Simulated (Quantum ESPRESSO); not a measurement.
# Bands by layer and vacuum level of monolayer T-MgBr2, part 2 of 3

Aim: the bands that angle-resolved photoemission would see on monolayer T-MgBr2, and the vacuum level.

Quantum ESPRESSO 7.5; DFT, PBEsol, plane waves, ultrasoft GBRV pseudopotentials, scalar-relativistic.

So far, gap on the k-mesh (eV): step 2 (relaxing the atoms) 4.85.

**3. Self-consistent run**

The self-consistent run comes first.

Input file scf.in:

```
&control
  calculation = 'scf'
  prefix = 'pes'
  outdir = './tmp'
  pseudo_dir = './pp'
  tprnfor = .true.
/
&system
  ibrav = 0
  nat = 3
  ntyp = 2
  ecutwfc = 40.0
  ecutrho = 200.0
  occupations = 'smearing'
  nbnd = 20
  smearing = 'fd'
  degauss = 0.00147
/
&electrons
  conv_thr = 1.8e-08
  mixing_beta = 0.3
  electron_maxstep = 120
  mixing_mode = 'local-TF'
/
ATOMIC_SPECIES
Br 79.9040 br_pbesol_v1.4.uspp.F.UPF
Mg 24.3050 mg_pbesol_v1.4.uspp.F.UPF
CELL_PARAMETERS angstrom
 3.810000230 0.000000000 0.000000000
 -1.905000110 3.299555450 0.000000000
 0.000000000 0.000000000 18.130000380
ATOMIC_POSITIONS crystal
Br 0.333333330 0.666666670 0.582741310
Mg 0.000000000 0.000000000 0.500000000
Br 0.666666670 0.333333330 0.417258690
K_POINTS automatic
12 12 1 0 0 0
```

Command:

```console
> OMP_NUM_THREADS=1 mpirun -n 4 pw.x -nk 4 -in scf.in > scf.out
```

Output:

```text
[banner, memory and clock lines left out]
Program PWSCF v.7.5 starts

          URL

     Message from routine setup:
     using ibrav=0 with symmetry is DISCOURAGED, use correct ibrav instead

     G-vector sticks info

     bravais-lattice index     =            0
     lattice parameter (alat)  =       7.1999  a.u.
     unit-cell volume          =    1538.0656 (a.u.)^3
     number of atoms/cell      =            3
     number of atomic types    =            2
     number of electrons       =        24.00
     number of Kohn-Sham states=           20
     kinetic-energy cutoff     =      40.0000  Ry
     charge density cutoff     =     200.0000  Ry
     scf convergence threshold =      1.8E-08
     mixing beta               =       0.3000
     number of iterations used =            8  local-TF  mixing
     Exchange-correlation= SLA  PW   PSX  PSC
                           (   1   4  10   8   0   0   0)

     celldm(1)=   7.199857  celldm(2)=   0.000000  celldm(3)=   0.000000
     celldm(4)=   0.000000  celldm(5)=   0.000000  celldm(6)=   0.000000

     crystal axes: (cart. coord. in units of alat)
               a(1) = (   1.000000   0.000000   0.000000 )
               a(2) = (  -0.500000   0.866025   0.000000 )
               a(3) = (   0.000000   0.000000   4.758530 )

     reciprocal axes: (cart. coord. in units 2 pi/alat)
               b(1) = (  1.000000  0.577351 -0.000000 )
               b(2) = (  0.000000  1.154701  0.000000 )
               b(3) = (  0.000000 -0.000000  0.210149 )

     PseudoPot. # 1 for Br read from file:
     ./pp/br_pbesol_v1.4.uspp.F.UPF
     Pseudo is Ultrasoft + core correction, Zval =  7.0
     Generated by new atomic code, or converted to UPF format
     Using radial grid of  879 points,  6 beta functions with:
                l(1) =   0
                l(2) =   0
                l(3) =   1
                l(4) =   1
                l(5) =   2
                l(6) =   2
     Q(r) pseudized with  8 coefficients,  rinner =    1.200   1.200   1.200
                                                       1.200   1.200

     PseudoPot. # 2 for Mg read from file:
     ./pp/mg_pbesol_v1.4.uspp.F.UPF
     Pseudo is Ultrasoft, Zval = 10.0
     Generated by new atomic code, or converted to UPF format
     Using radial grid of  821 points,  7 beta functions with:
                l(1) =   0
                l(2) =   0
                l(3) =   0
                l(4) =   1
                l(5) =   1
                l(6) =   2
                l(7) =   2
     Q(r) pseudized with  8 coefficients,  rinner =    1.200   1.200   1.200
                                                       1.200   1.200

     atomic species   valence    mass     pseudopotential
     Br                7.00    79.90400     Br( 1.00)
     Mg               10.00    24.30500     Mg( 1.00)

     12 Sym. Ops., with inversion, found

   Cartesian axes

     site n.     atom                  positions (alat units)
         1        Br     tau(   1) = (  -0.0000000   0.5773500   2.7729920  )
         2        Mg     tau(   2) = (   0.0000000   0.0000000   2.3792650  )
         3        Br     tau(   3) = (   0.5000000   0.2886750   1.9855380  )

     number of k points=    19  Fermi-Dirac smearing, width (Ry)=  0.0015
                       cart. coord. in units 2pi/alat
        k(    1) = (   0.0000000   0.0000000   0.0000000), wk =   0.0138889
        k(    2) = (   0.0000000   0.0962251   0.0000000), wk =   0.0833333
        k(    3) = (   0.0000000   0.1924502   0.0000000), wk =   0.0833333
        k(    4) = (   0.0000000   0.2886753   0.0000000), wk =   0.0833333
        k(    5) = (   0.0000000   0.3849004   0.0000000), wk =   0.0833333
        k(    6) = (   0.0000000   0.4811254   0.0000000), wk =   0.0833333
        k(    7) = (   0.0000000  -0.5773505   0.0000000), wk =   0.0416667
        k(    8) = (   0.0833333   0.1443376   0.0000000), wk =   0.0833333
        k(    9) = (   0.0833333   0.2405627   0.0000000), wk =   0.1666667
        k(   10) = (   0.0833333   0.3367878   0.0000000), wk =   0.1666667
        k(   11) = (   0.0833333   0.4330129   0.0000000), wk =   0.1666667
        k(   12) = (   0.0833333   0.5292380   0.0000000), wk =   0.1666667
        k(   13) = (   0.1666667   0.2886753   0.0000000), wk =   0.0833333
        k(   14) = (   0.1666667   0.3849004   0.0000000), wk =   0.1666667
        k(   15) = (   0.1666667   0.4811254   0.0000000), wk =   0.1666667
        k(   16) = (   0.1666667   0.5773505   0.0000000), wk =   0.0833333
        k(   17) = (   0.2500000   0.4330129   0.0000000), wk =   0.0833333
        k(   18) = (   0.2500000   0.5292380   0.0000000), wk =   0.1666667
        k(   19) = (   0.3333333   0.5773505   0.0000000), wk =   0.0277778

     Dense  grid:    73403 G-vectors     FFT dimensions: (  36,  36, 160)

     Smooth grid:    52667 G-vectors     FFT dimensions: (  30,  30, 144)

     Initial potential from superposition of free atoms

     starting charge      23.6997, renormalised to      24.0000

     negative rho (up, down):  4.353E-04 0.000E+00
     Starting wfcs are   13 randomized atomic wfcs +    7 random wfcs

     per-process dynamical memory:    62.2 Mb

     Self-consistent Calculation

     iteration #  1     ecut=    40.00 Ry     beta= 0.30
     Davidson diagonalization with overlap
     ethr =  1.00E-02,  avg # of iterations =  8.2

     Threshold (ethr) on eigenvalues was too large:
     Diagonalizing with lowered threshold

     Davidson diagonalization with overlap
     ethr =  3.05E-04,  avg # of iterations =  8.6

     negative rho (up, down):  2.856E-04 0.000E+00

     total energy              =    -206.49553989 Ry
     estimated scf accuracy    <       0.07191152 Ry

     iteration #  2     ecut=    40.00 Ry     beta= 0.30
     Davidson diagonalization with overlap
     ethr =  3.00E-04,  avg # of iterations =  1.3

     negative rho (up, down):  8.949E-05 0.000E+00

     total energy              =    -206.46497221 Ry
     estimated scf accuracy    <       0.04898730 Ry

     iteration #  3     ecut=    40.00 Ry     beta= 0.30
     Davidson diagonalization with overlap
     ethr =  2.04E-04,  avg # of iterations =  2.0

     negative rho (up, down):  8.391E-06 0.000E+00

     total energy              =    -206.47175209 Ry
     estimated scf accuracy    <       0.00337408 Ry

     iteration #  4     ecut=    40.00 Ry     beta= 0.30
     Davidson diagonalization with overlap
     ethr =  1.41E-05,  avg # of iterations = 13.0

     negative rho (up, down):  3.217E-06 0.000E+00

     total energy              =    -206.47239366 Ry
     estimated scf accuracy    <       0.00083487 Ry

     iteration #  5     ecut=    40.00 Ry     beta= 0.30
     Davidson diagonalization with overlap
     ethr =  3.48E-06,  avg # of iterations =  6.8

     negative rho (up, down):  1.595E-05 0.000E+00

     total energy              =    -206.47250983 Ry
     estimated scf accuracy    <       0.00014492 Ry

     iteration #  6     ecut=    40.00 Ry     beta= 0.30
     Davidson diagonalization with overlap
     ethr =  6.04E-07,  avg # of iterations =  4.5

     negative rho (up, down):  1.662E-04 0.000E+00

     total energy              =    -206.47250827 Ry
     estimated scf accuracy    <       0.00005750 Ry

     iteration #  7     ecut=    40.00 Ry     beta= 0.30
     Davidson diagonalization with overlap
     ethr =  2.40E-07,  avg # of iterations =  5.4

     negative rho (up, down):  2.125E-04 0.000E+00

     total energy              =    -206.47252393 Ry
     estimated scf accuracy    <       0.00000382 Ry

     iteration #  8     ecut=    40.00 Ry     beta= 0.30
     Davidson diagonalization with overlap
     ethr =  1.59E-08,  avg # of iterations =  5.1

     negative rho (up, down):  2.155E-04 0.000E+00

     total energy              =    -206.47252755 Ry
     estimated scf accuracy    <       0.00000095 Ry

     iteration #  9     ecut=    40.00 Ry     beta= 0.30
     Davidson diagonalization with overlap
     ethr =  3.95E-09,  avg # of iterations =  2.7

     negative rho (up, down):  1.414E-04 0.000E+00

     total energy              =    -206.47252728 Ry
     estimated scf accuracy    <       0.00000055 Ry

     iteration # 10     ecut=    40.00 Ry     beta= 0.30
     Davidson diagonalization with overlap
     ethr =  2.30E-09,  avg # of iterations =  2.0

     negative rho (up, down):  1.210E-04 0.000E+00

     total energy              =    -206.47252728 Ry
     estimated scf accuracy    <       0.00000008 Ry

     iteration # 11     ecut=    40.00 Ry     beta= 0.30
     Davidson diagonalization with overlap
     ethr =  3.20E-10,  avg # of iterations =  5.0

     negative rho (up, down):  9.598E-05 0.000E+00

     total energy              =    -206.47252726 Ry
     estimated scf accuracy    <       0.00000003 Ry

     iteration # 12     ecut=    40.00 Ry     beta= 0.30
     Davidson diagonalization with overlap
     ethr =  1.30E-10,  avg # of iterations =  3.3

     negative rho (up, down):  7.942E-05 0.000E+00

     End of self-consistent calculation

          k = 0.0000 0.0000 0.0000 (  6603 PWs)   bands (ev):

   -77.7108 -44.6683 -44.6668 -44.6668 -17.6210 -17.0805  -6.8785  -4.4641
    -4.2709  -4.2709  -3.9346  -3.9346   0.9113   2.0222   3.1245   3.2182
     4.1652   5.0190   5.0190   5.2455

          k = 0.0000 0.0962 0.0000 (  6605 PWs)   bands (ev):

   -77.7108 -44.6682 -44.6670 -44.6668 -17.5871 -17.0617  -6.8460  -4.6715
    -4.3424  -4.3176  -4.1618  -3.9567   1.1971   2.3183   3.2099   3.2862
     4.1568   4.8572   5.1597   5.2102

          k = 0.0000 0.1925 0.0000 (  6581 PWs)   bands (ev):

   -77.7108 -44.6681 -44.6676 -44.6670 -17.4909 -17.0107  -6.7715  -5.2580
    -4.6873  -4.5155  -4.3104  -4.0302   1.8064   2.8445   3.4040   3.5108
     4.0951   4.8084   5.1183   5.4889

          k = 0.0000 0.2887 0.0000 (  6539 PWs)   bands (ev):

   -77.7107 -44.6685 -44.6680 -44.6672 -17.3497 -16.9432  -6.7503  -5.9231
    -5.1500  -4.7199  -4.3310  -4.1430   2.2006   2.7901   3.6025   3.9632
     4.4623   4.8172   5.4002   5.7420

          k = 0.0000 0.3849 0.0000 (  6570 PWs)   bands (ev):

   -77.7107 -44.6693 -44.6679 -44.6674 -17.1917 -16.8826  -6.9495  -6.4181
    -5.3334  -4.9011  -4.3898  -4.2595   1.9423   2.7977   3.6407   4.3758
     4.7322   5.3429   5.6067   5.7799

          k = 0.0000 0.4811 0.0000 (  6564 PWs)   bands (ev):

   -77.7107 -44.6699 -44.6678 -44.6676 -17.0554 -16.8520  -7.2483  -6.7006
    -5.2566  -5.0231  -4.4909  -4.3444   1.6305   2.7876   3.4262   4.6726
     5.2687   5.7321   5.9162   6.2217

          k = 0.0000-0.5774 0.0000 (  6588 PWs)   bands (ev):

   -77.7107 -44.6702 -44.6677 -44.6676 -16.9944 -16.8503  -7.3728  -6.7999
    -5.1754  -5.0658  -4.5572  -4.3753   1.5135   2.7903   3.3014   4.6921
     5.7059   6.0893   6.2423   6.5609

          k = 0.0833 0.1443 0.0000 (  6593 PWs)   bands (ev):

   -77.7108 -44.6682 -44.6674 -44.6670 -17.5220 -17.0267  -6.7917  -5.0380
    -4.6918  -4.3169  -4.3067  -4.0557   1.6492   2.7949   3.3413   3.4214
     4.0417   4.8545   5.0038   5.5117

          k = 0.0833 0.2406 0.0000 (  6562 PWs)   bands (ev):

[...]
4.1649   4.7972   5.1367   5.5814

          k = 0.0833 0.3368 0.0000 (  6554 PWs)   bands (ev):

[...]
4.6222   5.0351   5.4559   5.5475

          k = 0.0833 0.4330 0.0000 (  6572 PWs)   bands (ev):

[...]
5.0142   5.4938   5.7771   5.8948

          k = 0.0833 0.5292 0.0000 (  6574 PWs)   bands (ev):

[...]
5.3407   5.8102   6.3936   6.6950

          k = 0.1667 0.2887 0.0000 (  6559 PWs)   bands (ev):

[...]
4.4502   4.9064   5.1507   5.5633

          k = 0.1667 0.3849 0.0000 (  6564 PWs)   bands (ev):

[...]
4.9963   5.2707   5.4991   5.6896

          k = 0.1667 0.4811 0.0000 (  6581 PWs)   bands (ev):

[...]
5.3178   5.5666   6.1781   6.3574

          k = 0.1667 0.5774 0.0000 (  6588 PWs)   bands (ev):

   -77.7107 -44.6699 -44.6681 -44.6677 -16.9509 -16.8413  -7.2029  -6.6427
    -5.7130  -5.2957  -4.6761  -4.4876   2.1513   3.5964   3.8730   4.8193
     5.0588   6.3179   6.4100   6.7819

          k = 0.2500 0.4330 0.0000 (  6559 PWs)   bands (ev):

   -77.7107 -44.6695 -44.6682 -44.6677 -17.0122 -16.8352  -6.9937  -6.4550
    -5.9306  -5.2492  -4.8557  -4.3783   2.5277   3.7591   4.2236   4.9977
     5.3330   5.6339   5.7276   6.1097

          k = 0.2500 0.5292 0.0000 (  6577 PWs)   bands (ev):

   -77.7107 -44.6695 -44.6686 -44.6677 -16.9235 -16.8380  -7.0195  -6.4788
    -6.1282  -5.5262  -4.7326  -4.4867   2.4544   3.9882   4.2287   5.0528
     5.6247   6.0095   6.3038   6.6239

          k = 0.3333 0.5774 0.0000 (  6567 PWs)   bands (ev):

   -77.7107 -44.6691 -44.6691 -44.6676 -16.8650 -16.8650  -6.9040  -6.3764
    -6.3764  -5.7367  -4.6058  -4.6058   2.5088   4.1748   4.1748   5.6120
     6.0765   6.0766   6.1793   6.5601

     the Fermi energy is    -0.9768 ev

!    total energy              =    -206.47252725 Ry
     estimated scf accuracy    <          3.1E-09 Ry
     smearing contrib. (-TS)   =       0.00000000 Ry
     internal energy E=F+TS    =    -206.47252725 Ry

     The total energy is F=E-TS. E is the sum of the following terms:
     one-electron contribution =    -640.22613397 Ry
     hartree contribution      =     318.26410319 Ry
     xc contribution           =     -56.07132842 Ry
     ewald contribution        =     171.56083194 Ry

     convergence has been achieved in  12 iterations

     negative rho (up, down):  7.942E-05 0.000E+00

     Forces acting on atoms (cartesian axes, Ry/au):

     atom    1 type  1   force =     0.00000000    0.00000000    0.00146985
     atom    2 type  2   force =     0.00000000    0.00000000    0.00000000
     atom    3 type  1   force =     0.00000000    0.00000000   -0.00146985

     Total force =     0.002079     Total SCF correction =     0.000076

     XML data file, charge density, pseudopotentials, collected wavefunctions

                                        0.00s GPU  (     394 calls)
```

It took 35 s on 4 MPI ranks of Intel Xeon at 2.70GHz, shared host; 2.3 min of CPU time.

Numbers from this step:

| Quantity | Value |
| --- | --- |
| free energy | -2809.2018 eV |
| Fermi energy | -0.9768 eV |

**4. Planar potential and vacuum level**

pp.x writes the bare plus Hartree potential and average.x takes its planar mean, whose flat part in the vacuum is the vacuum level.

Input file pp.in:

```
&inputpp
  prefix = 'pes'
  outdir = './tmp'
  filplot = 'v.dat'
  plot_num = 11
/
```

Input file average.in:

```
1
v.dat
1.0
400
3
3.779
```

Command:

```console
> OMP_NUM_THREADS=1 pp.x -in pp.in > pp.out
> OMP_NUM_THREADS=1 average.x < average.in > average.out
```

Output:

```text
[banner, memory and clock lines left out]
Program POST-PROC v.7.5 starts

          URL

     ./tmp/pes.save/

     IMPORTANT: XC functional enforced from input :
     Exchange-correlation= PBESOL
                           (   1   4  10   8   0   0   0)
     Any further DFT definition will be discarded
     Please, verify this is what you really want

     G-vector sticks info

     negative rho (up, down):  7.942E-05 0.000E+00

     Calling punch_plot, plot_num =  11
     Writing data to file  v.dat
     Message from routine chdens:
     namelist plot not found or invalid, exiting
```

Run time: 4.3 s. Hardware: 1 MPI rank.

This step gave:

| Item | Value |
| --- | --- |
| ionisation potential, upper face | 7.346 eV |
| upper vacuum level less the lowest empty level (Kohn–Sham affinity) | 2.500 eV |
| ionisation potential, lower face | 7.346 eV |

From the valence-band maximum. Planar mean, electrostatic potential against z:

```tsv
z (Å)	planar mean, electrostatic potential (eV)
0	7.35
1	7.35
2	7.35
3	7.35
4	7.35
5	7.33
6	7.05
7	1.51
8	0.528
9	-4.69
10	-1.22
11	2.48
12	6.90
13	7.33
14	7.34
15	7.35
16	7.35
17	7.35
18	7.35
```

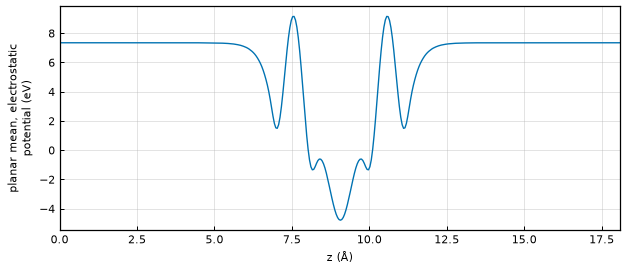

Planar mean, electrostatic potential, plotted against z.

[end of part 2 of 3]

[Logs are printed without paths, hosts, clocks, repeated set-up lines and the standing remarks that a program may print on its own settings, such as how far it seeks lower states.]

[Hosts, paths, dates, database ids (printed as entryN), source tags and the programs' standing remarks are cut or masked in the printed files.]

[Maps of the electrostatic potential energy from the unnamed code leave out the sawtooth potential of an applied field or a dipole correction, so their vacuum need not be flat; work functions include it.]
